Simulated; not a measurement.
# K2Be2Pt: a trial structure relaxed, part 2 of 2

Aim: relax a trial structure of K2Be2Pt and see where it ends.

DFT PBE, scalar-relativistic, plane waves, PAW. The steps go on from the part before.

**4. Relaxation on the finer mesh**

The end of the coarse run is made exact in the group found at a tolerance of 0.06 Å and reduced to its primitive cell.

input.yaml

```yaml
crystal:
  lattice:
    - [3.5368886607, 0.0, 0.0]
    - [-1.7684443304, 3.0630354305, 0.0]
    - [0.0, 0.0, 11.0560491434]
  atoms:
    - { symbol: K, position: [0.6666666667, 0.3333333333, 0.7790885919] }
    - { symbol: K, position: [0.3333333333, 0.6666666667, 0.2209114081] }
    - { symbol: Be, position: [0.6666666667, 0.3333333333, 0.479722578] }
    - { symbol: Be, position: [0.3333333333, 0.6666666667, 0.520277422] }
    - { symbol: Pt, position: [0.0, 0.0, 0.0] }
basis:
  ecutwfc: 420
kpoints:
  mp_grid: { grid: [12, 12, 4] }
hamiltonian:
  xc: pbe
scf:
  occupations: { method: gaussian, width: 0.1 }
output:
  forces: true
  stress: true
  eigenvalues: true
relax:
  adjacent_minimum: "off"
  f_tol: 0.01
  max_steps: 80
  cell: { stress_tol: 0.05 }
```

On the command line:

```console
$ dft run input.yaml --threads 1 --pin off --max-ram 2560MiB --backend cpu --events-out ev --progress --plain --runs-dir out
```

What it wrote:

```text
Warning: RAYON_NUM_THREADS=1 ignored (pool sized by the plan → 1); use --threads N
[... 10 set-up lines as earlier in the session ...]
Crystal: 5 atoms, lattice volume = 119.777 Å³
Basis set: ecut = 420 eV, 2323 PW (Γ), exchange–correlation on 48×48×150 points (8 copies of the dense FFT grid, shifted against one another)
Bands: 25, of which v1, the nominal top of the filled ones, is band 20 counted from 1 (19 counted from 0)
[... 1 set-up line as earlier in the session ...]
Space group: P-3m1 (ITA 164), of the structure as read, at distance tolerance 4.9e-5 Å
k-points: 69 of 576
[... 10 set-up lines as earlier in the session ...]
SCF iter   1: F=—  HF=-15779.905241 eV  |F-HF|=—  |Δ(HF+E_count)|=         —  Δρ=5.87e-3  dr2=2.69e-1  ethr=1.77e-3  ⟨swp⟩=6.0  Hψ=7803  notcnv=0
preconditioner: auto → Kerker (q_TF=auto, 2.273 Å⁻¹)  [metal: Δε(μ)=0.003 eV  Ē_g=9.358 eV  σ=0.100 eV  W_gap=0.02  n_scr=24 (ndim 8)  ℏωp=18.0 eV  f_vac=0.000  D(μ)=2.50/eV (n_scr^D=6)]
SCF iter   2: F=—  HF=-15779.887315 eV  |F-HF|=—  |Δ(HF+E_count)|=   1.79e-2  Δρ=2.86e-3  dr2=1.06e-1  ethr=6.73e-4  ⟨swp⟩=1.0  Hψ=2277  notcnv=0
SCF iter   3: F=—  HF=-15779.879985 eV  |F-HF|=—  |Δ(HF+E_count)|=   7.33e-3  Δρ=2.66e-3  dr2=1.58e-2  ethr=2.64e-4  ⟨swp⟩=1.0  Hψ=1692  notcnv=0
SCF iter   4: F=—  HF=-15779.879813 eV  |F-HF|=—  |Δ(HF+E_count)|=   1.73e-4  Δρ=1.27e-3  dr2=3.09e-2  ethr=3.94e-5  ⟨swp⟩=1.6  Hψ=1763  notcnv=0
SCF iter   5: F=—  HF=-15779.879095 eV  |F-HF|=—  |Δ(HF+E_count)|=   7.18e-4  Δρ=1.05e-3  dr2=1.72e-2  ethr=3.94e-5  ⟨swp⟩=1.0  Hψ=2190  notcnv=0
SCF iter   6: F=—  HF=-15779.878439 eV  |F-HF|=—  |Δ(HF+E_count)|=   6.55e-4  Δρ=5.25e-4  dr2=3.68e-3  ethr=3.94e-5  ⟨swp⟩=1.0  Hψ=1692  notcnv=0
SCF iter   7: F=—  HF=-15779.878297 eV  |F-HF|=—  |Δ(HF+E_count)|=   1.42e-4  Δρ=3.01e-5  dr2=3.51e-6  ethr=9.19e-6  ⟨swp⟩=1.0  Hψ=1779  notcnv=0  defer=1
SCF iter   8: F=—  HF=-15779.878346 eV  |F-HF|=—  |Δ(HF+E_count)|=   4.83e-5  Δρ=2.33e-5  dr2=5.47e-6  ethr=8.76e-9  ⟨swp⟩=2.0  Hψ=2250  notcnv=0  defer=1
SCF iter   9: F=—  HF=-15779.878346 eV  |F-HF|=—  |Δ(HF+E_count)|=   3.95e-8  Δρ=6.08e-6  dr2=1.92e-7  ethr=8.76e-9  ⟨swp⟩=1.0  Hψ=1692  notcnv=0  defer=1
SCF iter  10: F=-15779.878346 eV  HF=-15779.878346 eV  |F-HF|=8.33e-9  |Δ(HF+E_count)|=   1.50e-9  Δρ=1.53e-6  dr2=1.06e-8  ethr=2.50e-10  ⟨swp⟩=5.5  Hψ=5699  notcnv=0
SCF 1 converged in 10 iterations: F = -15779.878346 eV  dr2 = 1.06e-8
relax step   1: F+E_penalty+E_count = -15779.87834566 eV  Δ(F+E_penalty+E_count) = +0.000e0 eV  max|allowed force component| = 9.805e-2 eV/Å  Δτ_max = 0.0000 Å  P = -0.037 GPa  Ω = 119.777 Å³  (10 SCF iters, dr2 threshold 1.00e-7 eV, accepted)
Crystal: 5 atoms, lattice volume = 119.797 Å³
Initial density: handed on by an earlier stage of this run
Initial wavefunctions: those handed on with the density
iter 1 solved again at ethr=5.58e-4 eV; its pass at ethr=3.10e-3 eV (dr2=2.23e-1 eV) is discarded
SCF iter   1: F=—  HF=-15779.909503 eV  |F-HF|=—  |Δ(HF+E_count)|=         —  Δρ=4.24e-3  dr2=2.14e-1  ethr=5.58e-4  ⟨swp⟩=1.0  Hψ=7982  notcnv=0
preconditioner: auto → Kerker (q_TF=auto, 2.272 Å⁻¹)  [metal: Δε(μ)=0.028 eV  Ē_g=9.385 eV  σ=0.100 eV  W_gap=0.16  n_scr=26 (ndim 8)  ℏωp=18.0 eV  f_vac=0.001  D(μ)=2.18/eV (n_scr^D=6)]
SCF iter   2: F=—  HF=-15779.895068 eV  |F-HF|=—  |Δ(HF+E_count)|=   1.44e-2  Δρ=2.10e-3  dr2=1.02e-1  ethr=5.34e-4  ⟨swp⟩=1.0  Hψ=1725  notcnv=0
SCF iter   3: F=—  HF=-15779.886147 eV  |F-HF|=—  |Δ(HF+E_count)|=   8.92e-3  Δρ=8.54e-4  dr2=8.99e-3  ethr=2.54e-4  ⟨swp⟩=1.0  Hψ=2109  notcnv=0
SCF iter   4: F=—  HF=-15779.885295 eV  |F-HF|=—  |Δ(HF+E_count)|=   8.52e-4  Δρ=5.43e-4  dr2=6.50e-4  ethr=2.25e-5  ⟨swp⟩=1.0  Hψ=1867  notcnv=0  defer=1
SCF iter   5: F=—  HF=-15779.885348 eV  |F-HF|=—  |Δ(HF+E_count)|=   5.31e-5  Δρ=6.51e-4  dr2=4.69e-3  ethr=1.63e-6  ⟨swp⟩=2.0  Hψ=2202  notcnv=0  defer=1
SCF iter   6: F=—  HF=-15779.885210 eV  |F-HF|=—  |Δ(HF+E_count)|=   1.38e-4  Δρ=4.21e-4  dr2=1.78e-3  ethr=1.63e-6  ⟨swp⟩=1.7  Hψ=1904  notcnv=0  defer=1
SCF iter   7: F=—  HF=-15779.885152 eV  |F-HF|=—  |Δ(HF+E_count)|=   5.83e-5  Δρ=6.99e-5  dr2=3.60e-5  ethr=1.63e-6  ⟨swp⟩=1.0  Hψ=1692  notcnv=0  defer=1
SCF iter   8: F=—  HF=-15779.885162 eV  |F-HF|=—  |Δ(HF+E_count)|=   1.02e-5  Δρ=2.28e-5  dr2=5.35e-6  ethr=8.99e-8  ⟨swp⟩=1.0  Hψ=1692  notcnv=0  defer=1
SCF iter   9: F=-15779.885162 eV  HF=-15779.885162 eV  |F-HF|=2.52e-7  |Δ(HF+E_count)|=   3.78e-8  Δρ=5.44e-6  dr2=2.79e-7  ethr=1.25e-9  ⟨swp⟩=5.1  Hψ=6238  notcnv=0
SCF 2 converged in 9 iterations: F = -15779.885162 eV  dr2 = 2.79e-7
relax step   2: F+E_penalty+E_count = -15779.88516177 eV  Δ(F+E_penalty+E_count) = -6.816e-3 eV  max|allowed force component| = 8.435e-2 eV/Å  Δτ_max = 0.0432 Å  P = +0.022 GPa  Ω = 119.797 Å³  energy of the carried Pulay correction = -1.722e-6 eV  (9 SCF iters, dr2 threshold 5.00e-7 eV, accepted)
Crystal: 5 atoms, lattice volume = 119.118 Å³
iter 1 solved again at ethr=4.80e-5 eV; its pass at ethr=3.10e-3 eV (dr2=1.92e-2 eV) is discarded
SCF iter   1: F=—  HF=-15779.893147 eV  |F-HF|=—  |Δ(HF+E_count)|=         —  Δρ=1.37e-3  dr2=1.41e-2  ethr=4.80e-5  ⟨swp⟩=1.1  Hψ=8152  notcnv=0
preconditioner: auto → Kerker (q_TF=auto, 2.275 Å⁻¹)  [metal: Δε(μ)=0.017 eV  Ē_g=9.307 eV  σ=0.100 eV  W_gap=0.09  n_scr=26 (ndim 8)  ℏωp=18.0 eV  f_vac=0.001  D(μ)=2.61/eV (n_scr^D=6)]
SCF iter   2: F=—  HF=-15779.892348 eV  |F-HF|=—  |Δ(HF+E_count)|=   7.99e-4  Δρ=8.06e-4  dr2=4.06e-3  ethr=3.53e-5  ⟨swp⟩=1.0  Hψ=1725  notcnv=0
SCF iter   3: F=—  HF=-15779.891830 eV  |F-HF|=—  |Δ(HF+E_count)|=   5.18e-4  Δρ=2.07e-4  dr2=2.38e-4  ethr=1.01e-5  ⟨swp⟩=1.8  Hψ=1854  notcnv=0
SCF iter   4: F=—  HF=-15779.891684 eV  |F-HF|=—  |Δ(HF+E_count)|=   1.46e-4  Δρ=8.74e-5  dr2=4.07e-5  ethr=5.96e-7  ⟨swp⟩=2.0  Hψ=2097  notcnv=0
SCF iter   5: F=—  HF=-15779.891676 eV  |F-HF|=—  |Δ(HF+E_count)|=   7.96e-6  Δρ=2.97e-5  dr2=1.92e-6  ethr=1.02e-7  ⟨swp⟩=2.0  Hψ=2154  notcnv=0
SCF iter   6: F=-15779.891677 eV  HF=-15779.891676 eV  |F-HF|=5.11e-8  |Δ(HF+E_count)|=   1.86e-7  Δρ=8.83e-6  dr2=1.29e-7  ethr=1.11e-9  ⟨swp⟩=5.9  Hψ=7514  notcnv=0
SCF 3 converged in 6 iterations: F = -15779.891677 eV  dr2 = 1.29e-7
relax step   3: F+E_penalty+E_count = -15779.89167654 eV  Δ(F+E_penalty+E_count) = -6.515e-3 eV  max|allowed force component| = 1.528e-2 eV/Å  Δτ_max = 0.0484 Å  P = -0.181 GPa  Ω = 119.118 Å³  energy of the carried Pulay correction = +5.663e-5 eV  (6 SCF iters, dr2 threshold 4.45e-7 eV, accepted)
[... from here on, the SCF cycles and remarks between the steps are left out ...]
relax step   4: F+E_penalty+E_count = -15779.89462939 eV  Δ(F+E_penalty+E_count) = -2.953e-3 eV  max|allowed force component| = 2.237e-1 eV/Å  Δτ_max = 0.1026 Å  P = -0.654 GPa  Ω = 116.724 Å³  energy of the carried Pulay correction = +2.648e-4 eV  (7 SCF iters, dr2 threshold 4.89e-7 eV, accepted)
relax step   5: F+E_penalty+E_count = -15779.90613012 eV  Δ(F+E_penalty+E_count) = -1.150e-2 eV  max|allowed force component| = 8.192e-2 eV/Å  Δτ_max = 0.0264 Å  P = -0.432 GPa  Ω = 116.314 Å³  energy of the carried Pulay correction = +3.009e-4 eV  (6 SCF iters, dr2 threshold 5.00e-7 eV, accepted)
relax step   6: F+E_penalty+E_count = -15779.91765041 eV  Δ(F+E_penalty+E_count) = -1.152e-2 eV  max|allowed force component| = 1.496e-2 eV/Å  Δτ_max = 0.0107 Å  P = -0.225 GPa  Ω = 114.155 Å³  energy of the carried Pulay correction = +4.931e-4 eV  (7 SCF iters, dr2 threshold 5.00e-7 eV, accepted)
relax step   7: F+E_penalty+E_count = -15779.93742158 eV  Δ(F+E_penalty+E_count) = -1.977e-2 eV  max|allowed force component| = 8.271e-2 eV/Å  Δτ_max = 0.0861 Å  P = +0.156 GPa  Ω = 106.198 Å³  energy of the carried Pulay correction = +1.233e-3 eV  (10 SCF iters, dr2 threshold 4.58e-7 eV, accepted)
relax step   8: F+E_penalty+E_count = -15779.96472462 eV  Δ(F+E_penalty+E_count) = -2.730e-2 eV  max|allowed force component| = 8.295e-2 eV/Å  Δτ_max = 0.1173 Å  P = +0.683 GPa  Ω = 98.681 Å³  energy of the carried Pulay correction = +1.982e-3 eV  (9 SCF iters, dr2 threshold 5.00e-7 eV, accepted)
relax step   9: F+E_penalty+E_count = -15779.95867256 eV  Δ(F+E_penalty+E_count) = +6.052e-3 eV  max|allowed force component| = 6.891e-2 eV/Å  Δτ_max = 0.0542 Å  P = -0.150 GPa  Ω = 103.364 Å³  energy of the carried Pulay correction = +1.509e-3 eV  (12 SCF iters, dr2 threshold 5.00e-7 eV, rejected (line search))
relax step  10: F+E_penalty+E_count = -15779.96923117 eV  Δ(F+E_penalty+E_count) = -4.507e-3 eV  max|allowed force component| = 5.054e-2 eV/Å  Δτ_max = 0.0238 Å  P = -0.323 GPa  Ω = 101.886 Å³  energy of the carried Pulay correction = +1.656e-3 eV  (10 SCF iters, accepted)
relax step  11: F+E_penalty+E_count = -15779.97107304 eV  Δ(F+E_penalty+E_count) = -1.842e-3 eV  max|allowed force component| = 4.799e-3 eV/Å  Δτ_max = 0.0087 Å  P = -0.021 GPa  Ω = 101.183 Å³  energy of the carried Pulay correction = +1.727e-3 eV  (6 SCF iters, dr2 threshold 5.00e-7 eV, accepted)
Basis set: ecut = 420 eV, 1973 PW (Γ), exchange–correlation on 48×48×180 points (8 copies of the dense FFT grid, shifted against one another)
Initial wavefunctions: pseudopotential atomic-orbital guess (no wavefunctions were taken with the density)
iter 1 solved again at ethr=1.09e-6 eV; its pass at ethr=3.10e-3 eV (dr2=4.37e-4 eV) is discarded
SCF iter   1: F=—  HF=-15779.970291 eV  |F-HF|=—  |Δ(HF+E_count)|=         —  Δρ=2.69e-4  dr2=8.33e-6  ethr=1.09e-6  ⟨swp⟩=2.8  Hψ=11775  notcnv=0
preconditioner: auto → none  [metal: Δε(μ)=0.030 eV  Ē_g=10.023 eV  σ=0.100 eV  W_gap=0.17  n_scr=8 (ndim 8)  ℏωp=19.5 eV  f_vac=0.000  D(μ)=2.85/eV (n_scr^D=8)]
SCF iter   2: F=—  HF=-15779.970430 eV  |F-HF|=—  |Δ(HF+E_count)|=   1.40e-4  Δρ=1.28e-4  dr2=2.14e-6  ethr=2.08e-8  ⟨swp⟩=2.0  Hψ=3077  notcnv=0
SCF iter   3: F=—  HF=-15779.970461 eV  |F-HF|=—  |Δ(HF+E_count)|=   3.07e-5  Δρ=3.00e-5  dr2=4.77e-6  ethr=5.34e-9  ⟨swp⟩=2.2  Hψ=2618  notcnv=0
SCF iter   4: F=—  HF=-15779.970462 eV  |F-HF|=—  |Δ(HF+E_count)|=   7.58e-7  Δρ=1.16e-5  dr2=2.42e-8  ethr=5.34e-9  ⟨swp⟩=2.3  Hψ=2515  notcnv=0
SCF iter   5: F=—  HF=-15779.970462 eV  |F-HF|=—  |Δ(HF+E_count)|=   3.08e-7  Δρ=2.54e-6  dr2=2.37e-8  ethr=6.05e-11  ⟨swp⟩=2.1  Hψ=2258  notcnv=0
SCF iter   6: F=—  HF=-15779.970462 eV  |F-HF|=—  |Δ(HF+E_count)|=   7.11e-9  Δρ=4.59e-7  dr2=1.67e-9  ethr=5.94e-11  ⟨swp⟩=1.0  Hψ=1725  notcnv=0
SCF iter   7: F=—  HF=-15779.970462 eV  |F-HF|=—  |Δ(HF+E_count)|=  3.64e-12  Δρ=9.94e-8  dr2=1.48e-10  ethr=4.18e-12  ⟨swp⟩=1.0  Hψ=1725  notcnv=0
SCF iter   8: F=-15779.970462 eV  HF=-15779.970462 eV  |F-HF|=3.64e-12  |Δ(HF+E_count)|=  1.82e-11  Δρ=3.18e-8  dr2=9.53e-13  ethr=1.00e-12  ⟨swp⟩=4.0  Hψ=5187  notcnv=0
SCF 12 converged in 8 iterations: F = -15779.970462 eV  dr2 = 9.53e-13
relax step  12: F+E_penalty+E_count = -15779.97046219 eV  Δ(F+E_penalty+E_count) = +6.108e-4 eV  max|allowed force component| = 5.045e-3 eV/Å  Δτ_max = 0.0000 Å  P = -0.010 GPa  Ω = 101.183 Å³  stress off target by 2.94e-2 GPa  SCF on the basis re-selected at this cell (its energy is not comparable with the rows above)  (8 SCF iters)
basis re-selected at this cell: Δ(F+E_penalty+E_count) = +6.108e-4 eV, ΔP = +0.010 GPa vs the last step (what re-selecting the basis moved, of the pressure what is left beyond the Pulay correction that the steps carried, after the strain that the cell walked since its last selection, with what the two solves' SCF thresholds leave and, on support functions, any second-order correction that the steps lacked; it is no measure of the basis error at this ecutwfc). The dense FFT grid was sized anew with the basis: this SCF ran on 24×24×90 points, the steps before it on 24×24×75, so part of this shift can come from that change (see relax.cell in the input reference). This SCF's stress stands 2.94e-2 GPa from its target on what of the cell is left free (relax.cell.stress_tol is 5.00e-2 GPa) and its largest allowed force component is 5.05e-3 eV/Å (relax.f_tol is 1.00e-2 eV/Å): within both
SCF converged after 8 iterations
Free energy (F): -15779.970462 eV
Harris-Foulkes:  -15779.970462 eV  (|F-HF|=3.64e-12)
Internal energy: -15779.956219 eV  (E = F + TS)
E sigma→0 (E₀):  -15779.963340 eV
Entropy (-TS):   -0.014244 eV (-2.849 meV/atom)
Fermi energy:    8.481680 eV
--- Per-component energies (eV) ---
  E_band       = -522.739078
  E_kinetic    = 1181.252021
  E_local      = -7386.795282  (includes V_loc(G=0)·N_el)
  E_nonlocal   = 237.461879
  E_hartree    = 3232.616440
  E_xc         = -567.551376
  E_vxc        = -668.845417  (∫ρ·V_xc dr)
  E_paw        = -11137.756502  (= ΣΔE_a)
  E_vpaw       = -351.045276  (= ΣTr[D̂ρ^β])
  E_aug_tail   = 0.000193  (compensation charges beyond the density's cutoff)
  E_ewald      = -1339.183592
  E_smearing   = -0.014244  (= −TS)
  E_closure    = 0.000000  (closes the sum)
  Σ components = -15779.970462   (vs F -15779.970462, Δ=0.00e0)
--- Forces (eV/Å), atoms counted from 1 ---
  atom   1  K     -0.00000000    -0.00000000     0.00456776
  atom   2  K      0.00000000     0.00000000    -0.00456776
  atom   3  Be    -0.00000000    -0.00000000     0.00504544
  atom   4  Be     0.00000000     0.00000000    -0.00504544
  atom   5  Pt    -0.00000000    -0.00000000     0.00000000
  max |Σ_I F_I| component: 2.31e-18 eV/Å
--- Stress (GPa, compression-positive) ---
       -0.029416       0.000000      -0.000000
        0.000000      -0.029416       0.000000
       -0.000000      -0.000000       0.027427
  P = ⅓ Tr σ = -0.0105 GPa (-0.105 kbar)
--- Band table (eV; the first three rows and the last of 69) ---
  k-point 0: bands = ["-88.9851", "-43.1954", "-43.1737", "-43.1737", "-23.9320", "-23.9303", "-7.2810", "-7.2317", "-6.5580", "-6.5580", "-6.5569", "-6.5569", "1.5105", "2.7823", "5.0153", "5.5151", "6.2990", "6.2990", "7.3517", "7.3517", "8.1552", "8.1707", "10.7109", "11.2414", "13.8142"]
  k-point 1: bands = ["-88.9851", "-43.1954", "-43.1737", "-43.1737", "-23.9320", "-23.9303", "-7.2805", "-7.2322", "-6.5580", "-6.5580", "-6.5569", "-6.5569", "1.5202", "2.7535", "4.9850", "5.6898", "6.2990", "6.2990", "7.3517", "7.3517", "7.4128", "8.9783", "10.4198", "11.3310", "13.8032"]
  k-point 2: bands = ["-88.9851", "-43.1954", "-43.1737", "-43.1737", "-23.9320", "-23.9303", "-7.2799", "-7.2328", "-6.5580", "-6.5580", "-6.5569", "-6.5569", "1.5301", "2.7250", "4.9643", "5.9053", "6.2990", "6.2990", "7.0205", "7.3517", "7.3517", "9.6203", "9.9265", "11.3876", "13.7942"]
  k-point 68: bands = ["-88.9806", "-43.2439", "-43.2439", "-43.1823", "-23.5288", "-23.5288", "-7.8333", "-7.8228", "-7.8212", "-7.8212", "-6.7969", "-6.7969", "5.9180", "5.9180", "6.1215", "6.1215", "6.2055", "6.8798", "6.8798", "7.0511", "9.7690", "9.7690", "10.4494", "11.0748", "11.4567"]
--- Relaxed structure (11 steps of the walk, 10 accepted, 1 SCFs on fresh bases) ---
  F+E_penalty+E_count = -15779.97046219 eV   max|allowed force component| = 5.045e-3 eV/Å   (the final SCF, on the basis selected at the relaxed cell)
  cell:  # Å, volume = 101.1828 Å³
    - [3.0981158680335286, 2.5286250897820917e-11, 1.5100334605450281e-18]
    - [-1.549057934038663, 2.6830470455720707, 1.5100334605023322e-18]
    - [4.720251540088777e-18, 8.175715491939006e-18, 12.172522565011219]
  atoms:
    - { symbol: K, position: [0.6666666666666666, 0.33333333333333326, 0.787072193112194] }
    - { symbol: K, position: [0.3333333333333333, 0.6666666666666665, 0.21292780688780616] }
    - { symbol: Be, position: [0.6666666666666666, 0.33333333333333326, 0.4488263447735476] }
    - { symbol: Be, position: [0.3333333333333333, 0.6666666666666665, 0.5511736552264526] }
    - { symbol: Pt, position: [6.643810929075999e-35, -3.4267700897033818e-34, 9.414159362772181e-20] }
```

Wall time 1.8 min (1 thread of Arm Neoverse V2, shared host); peak memory 0.47 GiB.

Step by step:

| step | energy from step 1 (eV/cell) | largest force component (eV/Å) | pressure (GPa) | volume (Å³) |
| --- | --- | --- | --- | --- |
| 1 | 0.0000 | 0.0980 | -0.04 | 119.78 |
| 2 | -0.0068 | 0.0843 | 0.02 | 119.80 |
| 3 | -0.0133 | 0.0153 | -0.18 | 119.12 |
| 4 | -0.0163 | 0.2237 | -0.65 | 116.72 |
| 5 | -0.0278 | 0.0819 | -0.43 | 116.31 |
| 6 | -0.0393 | 0.0150 | -0.23 | 114.15 |
| 7 | -0.0591 | 0.0827 | 0.16 | 106.20 |
| 8 | -0.0864 | 0.0830 | 0.68 | 98.68 |
| 9 | -0.0803 | 0.0689 | -0.15 | 103.36 |
| 10 | -0.0909 | 0.0505 | -0.32 | 101.89 |
| 11 | -0.0927 | 0.0048 | -0.02 | 101.18 |
| 12 | -0.0921 | 0.0050 | -0.01 | 101.18 |

Step 1 is the start. Step 12 repeats the geometry before it on a plane-wave basis chosen anew for that cell, so its energy need not be comparable with the rows above. Step 9 was tried and not accepted.

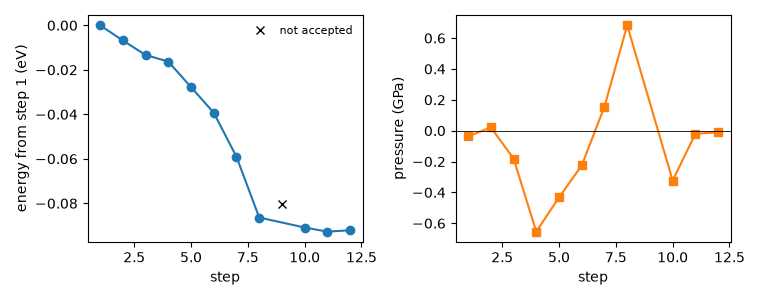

Energy and pressure along the relaxation.

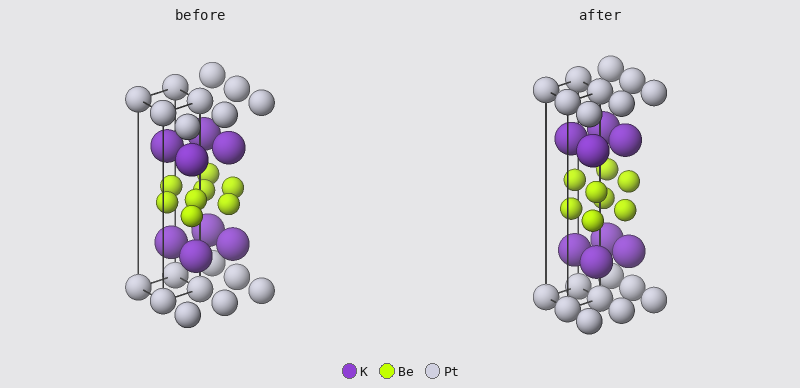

The structure before (left) and after (right) the relaxation, drawn at the same scale.

|  | before | after | change |
| --- | --- | --- | --- |
| a (Å) | 3.537 | 3.098 | -12.4 % |
| b (Å) | 3.537 | 3.098 | -12.4 % |
| c (Å) | 11.056 | 12.173 | +10.1 % |
| volume (Å³/atom) | 23.96 | 20.24 | -15.5 % |
| shortest distance (Å) | 2.091 | 2.180 | +4.3 % |
| space group (0.01 Å) | P-3m1 | P-3m1 | same |

Forces and stress were held to the start's 12 operations: a distortion of lower symmetry was not tested.

**5. Relaxation repeated from the relaxed cell**

input.yaml

```yaml
crystal:
  lattice:
    - [3.098115868, 0.0, 0.0]
    - [-1.549057934, 2.6830470456, 0.0]
    - [0.0, 0.0, 12.172522565]
  atoms:
    - { symbol: K, position: [0.6666666667, 0.3333333333, 0.7870721931] }
    - { symbol: K, position: [0.3333333333, 0.6666666667, 0.2129278069] }
    - { symbol: Be, position: [0.6666666667, 0.3333333333, 0.4488263448] }
    - { symbol: Be, position: [0.3333333333, 0.6666666667, 0.5511736552] }
    - { symbol: Pt, position: [0.0, 0.0, 0.0] }
basis:
  ecutwfc: 420
kpoints:
  mp_grid: { grid: [12, 12, 4] }
hamiltonian:
  xc: pbe
scf:
  occupations: { method: gaussian, width: 0.1 }
output:
  forces: true
  stress: true
  eigenvalues: true
relax:
  adjacent_minimum: "off"
  f_tol: 0.01
  max_steps: 80
  cell: { stress_tol: 0.05 }
```

On the command line:

```console
$ dft run input.yaml --threads 1 --pin off --max-ram 2560MiB --backend cpu --events-out ev --progress --plain --runs-dir out
```

What it wrote, cut to the lines that bear on the results:

```text
Warning: RAYON_NUM_THREADS=1 ignored (pool sized by the plan → 1); use --threads N
[...]
[... 5 set-up lines as earlier in the session ...]
[...]
Crystal: 5 atoms, lattice volume = 101.183 Å³
[...]
  cell:  # Å, volume = 101.1828 Å³
    - [3.09811586802559, 0.0, 0.0]
    - [-1.549057934012795, 2.683047045577838, 0.0]
    - [0.0, 0.0, 12.172522565]
  atoms:
    - { symbol: K, position: [0.6666666666666666, 0.3333333333333333, 0.7870721931] }
    - { symbol: K, position: [0.3333333333333333, 0.6666666666666666, 0.2129278069] }
    - { symbol: Be, position: [0.6666666666666666, 0.3333333333333333, 0.44882634480000005] }
    - { symbol: Be, position: [0.3333333333333333, 0.6666666666666666, 0.5511736552] }
    - { symbol: Pt, position: [0.0, 0.0, 0.0] }
```

Run time: 17 s. Hardware: 1 thread of Arm Neoverse V2, shared host; peak memory 0.45 GiB.

Relaxation path:

```
step  E - E(step 1) (eV/cell)  largest force component (eV/Å)  pressure (GPa)  volume (Å³)
   1                   0.0000                          0.0051           -0.01       101.18
   2                   0.0000                          0.0050           -0.01       101.18
```

Step 1 is the start. Step 2 repeats the geometry before it on a plane-wave basis chosen anew for that cell, so its energy need not be comparable with the rows above.

|  | before | after | change |
| --- | --- | --- | --- |
| a (Å) | 3.098 | 3.098 | 0.0 % |
| b (Å) | 3.098 | 3.098 | 0.0 % |
| c (Å) | 12.173 | 12.173 | 0.0 % |
| volume (Å³/atom) | 20.24 | 20.24 | 0.0 % |
| shortest distance (Å) | 2.180 | 2.180 | 0.0 % |
| space group (0.01 Å) | P-3m1 | P-3m1 | same |

Forces and stress were held to the start's 12 operations: a distortion of lower symmetry was not tested.

**6. What came out**

What follows sums up all 2 parts. Changes of volume or cell count from the first structure of part 1.

| quantity | value |
| --- | --- |
| symmetry at the end (tolerance 0.05 Å) | space group P-3m1 (No. 164) |
| conventional cell | a = 3.098 Å, b = 3.098 Å, c = 12.173 Å, α = 90.00°, β = 90.00°, γ = 120.00° |
| volume | 20.24 Å³/atom |
| energy over the elements | +0.83 eV/atom |
| gap on the mesh | none (metal) |

The space group P-3m1 (No. 164) is kept, and the volume per atom shrinks by 1.9 % from the first guess. The formation energy is positive, so the separate elements lie lower. No finished test with a distortion of lower symmetry is shown, so the end may be a saddle point. Spin-orbit coupling is left out for Pt.
